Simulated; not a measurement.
# The crystal structure of In₆TeO₁₂

In₆TeO₁₂ in the trigonal space group R3̄, with a = 9.596 Å and c = 9.153 Å. The picture shows the structure after relaxing cell and atoms with PBE.

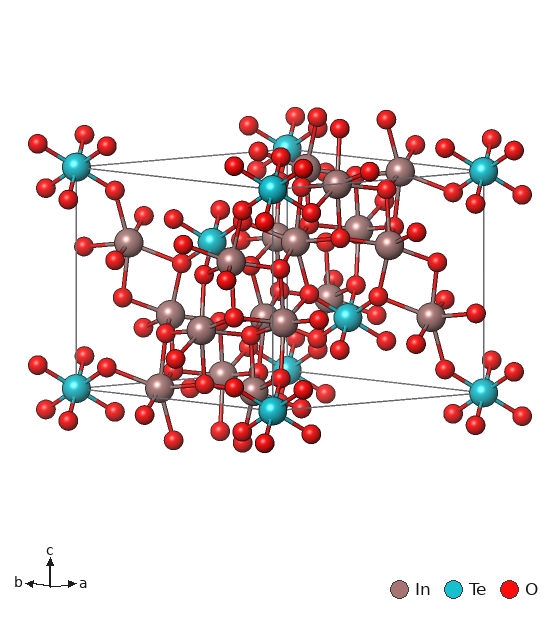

Thin lines mark the conventional cell. Atoms beyond the cell are drawn where they complete the neighbours of those inside.

Around each In lie six O, two at 2.10–2.14 Å and four at 2.26–2.32 Å. Each Te has six O neighbours, 1.97 Å away, at the corners of an octahedron. No two TeO₆ octahedra have an atom in common. The bonds link all atoms into one three-dimensional net.

With 3 formula units in a cell of 730.0 Å³ the density is 6.88 g/cm³. Whether In₆TeO₁₂ takes this structure at room conditions isn't tested here.

Run time: 84 s on 4 threads of Arm Neoverse V1, shared host (cell relaxation, PBE, In6TeO12, 19 atoms, k-mesh 5×5×5, cutoff 420 eV).
